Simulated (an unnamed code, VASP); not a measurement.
# Cross-check of Cu2O between VASP and the unnamed code, part 2 of 2

Wanted: the spread between two codes on one cell, functional and k mesh.  The cell comes out of the VASP series on this material, whose earlier steps may have relaxed, scaled or displaced it; both programs get it as it stands.

VASP 6.6.1 and the unnamed code.

So far. Step 2 (VASP: band structure, PBEsol): The run ends at a pressure of -2.33 GPa.

### 3. The unnamed code: band structure, PBEsol

Level of this step: the unnamed code beside VASP: Kohn-Sham DFT, plane waves, PBEsol (unnamed code).

The unnamed code runs on its default PAW (the set named soft_2) files.

The same cell, functional, mesh and smearing now go to the unnamed code, which takes its cutoff from its data sets.

The input, input.yaml:

```yaml
crystal:
  lattice:
    - [4.26, 0.0, 0.0]
    - [0.0, 4.26, 0.0]
    - [0.0, 0.0, 4.26]
  atoms:
    - { symbol: Cu, position: [0.25, 0.25, 0.25] }
    - { symbol: Cu, position: [0.25, 0.75, 0.75] }
    - { symbol: Cu, position: [0.75, 0.75, 0.25] }
    - { symbol: Cu, position: [0.75, 0.25, 0.75] }
    - { symbol: O, position: [0.0, 0.0, 0.0] }
    - { symbol: O, position: [0.5, 0.5, 0.5] }
hamiltonian:
  xc: pbesol
  pseudopotentials: { kind: paw }
kpoints:
  mp_grid: { grid: [10, 10, 10] }
  band_path:
    path:
      - [0.0, 0.0, 0.0]
      - [0.0, 0.08696, 0.0]
      - [0.0, 0.19565, 0.0]
      - [0.0, 0.30435, 0.0]
      - [0.0, 0.41304, 0.0]
      - [0.0, 0.5, 0.0]
      - [0.1087, 0.5, 0.0]
      - [0.21739, 0.5, 0.0]
      - [0.32609, 0.5, 0.0]
      - [0.43478, 0.5, 0.0]
      - [0.47826, 0.47826, 0.0]
      - [0.36957, 0.36957, 0.0]
      - [0.26087, 0.26087, 0.0]
      - [0.15217, 0.15217, 0.0]
      - [0.04348, 0.04348, 0.0]
      - [0.02174, 0.02174, 0.02174]
      - [0.13043, 0.13043, 0.13043]
      - [0.23913, 0.23913, 0.23913]
      - [0.34783, 0.34783, 0.34783]
      - [0.45652, 0.45652, 0.45652]
      - [0.45652, 0.5, 0.45652]
      - [0.34783, 0.5, 0.34783]
      - [0.23913, 0.5, 0.23913]
      - [0.13043, 0.5, 0.13043]
      - [0.02174, 0.5, 0.02174]
      - [0.5, 0.5, 0.06522]
      - [0.5, 0.5, 0.17391]
      - [0.5, 0.5, 0.28261]
      - [0.5, 0.5, 0.3913]
      - [0.5, 0.5, 0.5]
    npoints: 1
scf:
  occupations: { method: gaussian, width: 0.02 }
  n_extra_bands: 9
output:
  forces: true
  stress: true
  eigenvalues: true
```

Started as:

```
dft run input.yaml --threads 4 --pin off --max-ram 9216MiB --backend cpu --events-out ev --progress --plain --runs-dir out
```

Numbers of over 12 decimals in the logs are rounded to 6 here.

The program printed:

```text
scf.n_extra_bands = 9 over 44 filled bands (N_el = 88.0): the run solves 53 bands
Engine: dft, aarch64-unknown-linux-gnu
Pseudopotentials: kind: paw
Pseudopotential: Cu, paw, valence charge 19, recommended cutoff 420 eV (normal), Cu.paw
Pseudopotential: O, paw, valence charge 6, recommended cutoff 420 eV (normal), O.paw
Functional definition: PBEsol
  exchange = pbesol_x
  correlation = pbesol_c
Crystal: 6 atoms, lattice volume = 77.309 Å³
Basis set: ecut = 420 eV, 1503 PW (Γ), exchange–correlation on 60×60×60 points (8 copies of the dense FFT grid, shifted against one another)
Bands: 53, of which v1, the nominal top of the filled ones, is band 44 counted from 1 (43 counted from 0)
Symmetry: 48 space group operations
Space group: Pn-3m (ITA 224), of the structure as read, at distance tolerance 4.3e-5 Å
k-points: 56 of 1000
Non-local potential: Cu, projectors of the file, l = 0: 3, l = 1: 2, l = 2: 3, l = 3: 1
Non-local potential: O, projectors of the file, l = 0: 2, l = 1: 2, l = 2: 1
PAW form: soft (Blöchl's): semilocal exchange-correlation on the pseudo side does not see the compensation charge
PAW frozen core: Cu, regenerated for the run's functional, and the local potential with it (the file was generated under x = pbe(κ = 0.804, μ = 0.219515), c = pbe(β = 0.066725))
PAW frozen core: O, regenerated for the run's functional, and the local potential with it (the file was generated under x = pbe(κ = 0.804, μ = 0.219515), c = pbe(β = 0.066725))
PAW one-centre angular grid: Cu, 590 points (default); XC on 64 Gauss nodes
PAW one-centre angular grid: O, 110 points (default); XC on 64 Gauss nodes
Initial density: superposition of atomic densities (neutral atoms: chi_scale 0, normalization atom), corrected by the library's trained network
Initial wavefunctions: pseudopotential atomic-orbital guess
Functional: x = pbesol(κ = 0.804, μ = 0.123457), c = pbesol(β = 0.046)
SCF iter   1: F=—  HF=-27473.973342 eV  |F-HF|=—  |Δ(HF+E_count)|=         —  Δρ=1.99e-2  dr2=2.03e-1  ethr=1.77e-3  ⟨swp⟩=6.2  Hψ=10222  notcnv=0  defer=1
preconditioner: auto → Resta (q_TF=auto, 2.788 Å⁻¹)  ε∞=11.2  [insulator: Δε(μ)=0.493 eV  Ē_g=9.879 eV  σ=0.020 eV  W_gap=1.00  n_scr=26 (ndim 8)  ℏωp=31.6 eV  f_vac=0.023  D(μ)=0.00/eV (n_scr^D=0)  ε∞_Penn≈11.2]
SCF iter   2: F=—  HF=-27473.940638 eV  |F-HF|=—  |Δ(HF+E_count)|=   3.27e-2  Δρ=9.84e-3  dr2=3.88e-2  ethr=2.31e-4  ⟨swp⟩=2.2  Hψ=5242  notcnv=0  defer=161
SCF iter   3: F=—  HF=-27473.926310 eV  |F-HF|=—  |Δ(HF+E_count)|=   1.43e-2  Δρ=4.03e-3  dr2=8.48e-3  ethr=4.41e-5  ⟨swp⟩=2.6  Hψ=5041  notcnv=0  defer=161
SCF iter   4: F=—  HF=-27473.924950 eV  |F-HF|=—  |Δ(HF+E_count)|=   1.36e-3  Δρ=1.38e-3  dr2=1.29e-3  ethr=9.63e-6  ⟨swp⟩=2.4  Hψ=3841  notcnv=0  defer=161
SCF iter   5: F=—  HF=-27473.924756 eV  |F-HF|=—  |Δ(HF+E_count)|=   1.94e-4  Δρ=3.79e-4  dr2=6.74e-5  ethr=1.46e-6  ⟨swp⟩=2.4  Hψ=3914  notcnv=0  defer=161
SCF iter   6: F=—  HF=-27473.924680 eV  |F-HF|=—  |Δ(HF+E_count)|=   7.64e-5  Δρ=7.31e-5  dr2=3.84e-6  ethr=7.66e-8  ⟨swp⟩=2.0  Hψ=4200  notcnv=0  defer=161
SCF iter   7: F=—  HF=-27473.924680 eV  |F-HF|=—  |Δ(HF+E_count)|=   2.26e-8  Δρ=3.71e-5  dr2=8.84e-7  ethr=4.36e-9  ⟨swp⟩=2.0  Hψ=4391  notcnv=0  defer=161
SCF iter   8: F=-27473.924680 eV  HF=-27473.924680 eV  |F-HF|=1.70e-9  |Δ(HF+E_count)|=  4.47e-10  Δρ=2.90e-6  dr2=5.57e-9  ethr=1.14e-10  ⟨swp⟩=7.3  Hψ=12096  notcnv=0
SCF 1 converged in 8 iterations: F = -27473.924680 eV  dr2 = 5.57e-9
  greatest PAW one-centre occupation: 1.000 electrons in one spin orbital (limit 2), on the Cu atom at site 3 (counted from 0), in its partial waves of l = 0
NSCF: frozen V_eff on 30 k-points
SCF converged after 8 iterations
Free energy (F): -27473.924680 eV
Harris-Foulkes:  -27473.924680 eV  (|F-HF|=1.70e-9)
Internal energy: -27473.924680 eV  (E = F + TS)
E sigma→0 (E₀):  -27473.924680 eV
Fermi energy:    11.076031 eV
--- Per-component energies (eV) ---
  E_band       = -1839.623390
  E_kinetic    = 1543.095715
  E_local      = -19732.954890  (includes V_loc(G=0)·N_el)
  E_nonlocal   = 1684.226389
  E_hartree    = 8598.952888
  E_xc         = -493.693709
  E_vxc        = -637.855793  (∫ρ·V_xc dr)
  E_paw        = -6824.193252  (= ΣΔE_a)
  E_vpaw       = -1894.051023  (= ΣTr[D̂ρ^β])
  E_aug_tail   = 0.005945  (compensation charges beyond the density's cutoff)
  E_ewald      = -12250.259150
  E_core_change = 0.895385  (= ΣΔE_core)
  E_smearing   = -0.000000  (= −TS)
  E_closure    = 0.000000  (closes the sum)
  Σ components = -27473.924680   (vs F -27473.924680, Δ=0.00e0)
--- Forces (eV/Å), atoms counted from 1 ---
  atom   1  Cu     0.00000000    -0.00000000     0.00000000
  atom   2  Cu     0.00000000    -0.00000000    -0.00000000
  atom   3  Cu     0.00000000    -0.00000000    -0.00000000
  atom   4  Cu     0.00000000    -0.00000000     0.00000000
  atom   5  O      0.00000000    -0.00000000     0.00000000
  atom   6  O      0.00000000    -0.00000000    -0.00000000
  max |Σ_I F_I| component: 1.62e-17 eV/Å
--- Stress (GPa, compression-positive) ---
       -3.277432       0.000000       0.000000
        0.000000      -3.277432       0.000000
        0.000000       0.000000      -3.277432
  P = ⅓ Tr σ = -3.2774 GPa (-32.774 kbar)
--- Band table (eV; the first three rows and the last of 56) ---
  k-point 0: bands = [... 40 lower, 9.2781, 10.8265, 10.8265, 10.8265, 11.3247, 11.9741, 11.9741, 18.6928, ... 5 higher]
  k-point 1: bands = [... 40 lower, 9.2678, 10.3874, 10.8013, 10.8013, 11.4124, 12.1416, 12.4442, 18.4535, ... 5 higher]
  k-point 2: bands = [... 40 lower, 9.2501, 9.7329, 10.7275, 10.7275, 11.6681, 12.5943, 13.1250, 18.1353, ... 5 higher]
  k-point 55: bands = [... 40 lower, 9.8185, 10.2597, 10.2597, 10.2597, 13.1953, 13.1953, 13.1953, 15.6670, ... 5 higher]
```

Run time: 5.3 s. Hardware: 4 threads of Arm Neoverse V1, shared host; peak memory 0.47 GiB; 20 s of CPU time.

In the SCF lines HF is the Harris–Foulkes energy and dr2 the Hartree energy of the density residual, in eV; the loop may stop once dr2 is under the threshold and the program's other checks hold. Hψ counts applications of the Hamiltonian.

### 4. Side by side

Known differences besides the PAW data sets themselves: the data sets hold 88 valence electrons in the unnamed code (default PAW (the set named soft_2) files) and 56 in VASP; the cutoff is 420 eV in the unnamed code and 520 eV in VASP; the unnamed code makes its cores anew for this functional, VASP keeps those of its PBE data sets; VASP leaves aspherical gradient terms in its spheres out (LASPH is not set), the unnamed code keeps them. Total energies have different zeros and are not compared.

The two programs side by side:

```
                     quantity  unnamed  VASP  difference
               pressure (GPa)   -3.28  -2.33       -0.95
gap over the path points (eV)   0.498  0.491      +0.007
```

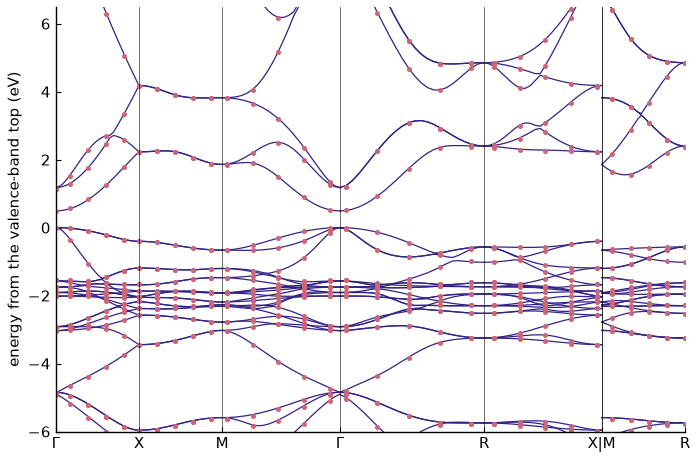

Bands from VASP (lines) and levels from the unnamed code (dots). Dots without a line are higher empty bands that the VASP plot leaves out.

Levels at points of the path, from each program's valence-band top (eV; 4 filled, then empty):

```
k (reciprocal lattice)                                 unnamed                                    VASP
     0.000 0.000 0.000     -1.55 0.00 0.00 0.00 0.50 1.15 1.15     -1.57 0.00 0.00 0.00 0.49 1.18 1.18
     0.000 0.087 0.000  -1.56 -0.35 -0.02 -0.02 0.56 1.27 1.53  -1.58 -0.35 -0.02 -0.02 0.56 1.30 1.55
     0.000 0.196 0.000  -1.58 -1.07 -0.10 -0.10 0.83 1.74 2.27  -1.59 -1.06 -0.09 -0.09 0.82 1.77 2.29
     0.000 0.304 0.000  -1.46 -1.46 -0.22 -0.22 1.26 2.46 2.69  -1.46 -1.46 -0.22 -0.22 1.26 2.48 2.70
     0.000 0.413 0.000  -1.26 -1.26 -0.35 -0.35 1.79 2.57 3.35  -1.26 -1.26 -0.35 -0.35 1.79 2.58 3.37
     0.000 0.500 0.000  -1.19 -1.19 -0.40 -0.40 2.22 2.22 4.16  -1.19 -1.19 -0.40 -0.40 2.23 2.23 4.18
     0.109 0.500 0.000  -1.21 -1.21 -0.44 -0.44 2.24 2.24 4.07  -1.20 -1.20 -0.44 -0.44 2.25 2.25 4.09
     0.217 0.500 0.000  -1.24 -1.24 -0.52 -0.52 2.22 2.22 3.89  -1.24 -1.24 -0.52 -0.52 2.23 2.23 3.91
     0.326 0.500 0.000  -1.24 -1.24 -0.60 -0.60 2.06 2.06 3.80  -1.24 -1.24 -0.60 -0.60 2.07 2.07 3.82
     0.435 0.500 0.000  -1.22 -1.22 -0.65 -0.65 1.89 1.89 3.80  -1.21 -1.21 -0.65 -0.65 1.90 1.90 3.82
```

Among the levels compared (up to four filled and three empty ones at each point), filled levels agree within 21 meV and empty ones within 31 meV. The unnamed code's pressure holds a Pulay correction of 0.40 GPa; VASP's holds none.

### 5. Summary of results

```
difference in gap over the path points (band structure, PBEsol) : 0.0071 eV
difference in pressure (band structure, PBEsol)                 : -0.95 GPa
```

**Reading.** The difference in pressure is -0.95 GPa (band structure, PBEsol), within the 1 GPa picked in this series as the mark of a large difference. 1 further run on this material is not shown. How closely two codes agree says nothing of how well the functional describes the real material.

[Lines on the potential files, build, host, timing and source positions are cut from VASP's logs without a mark.]

[Logs are printed without paths, hosts, clocks, repeated set-up lines and the standing remarks that a program may print on its own settings, such as how far it seeks lower states.]

[Hosts, paths, dates, database ids (printed as entryN), source tags and the programs' standing remarks are cut or masked in the printed files.]
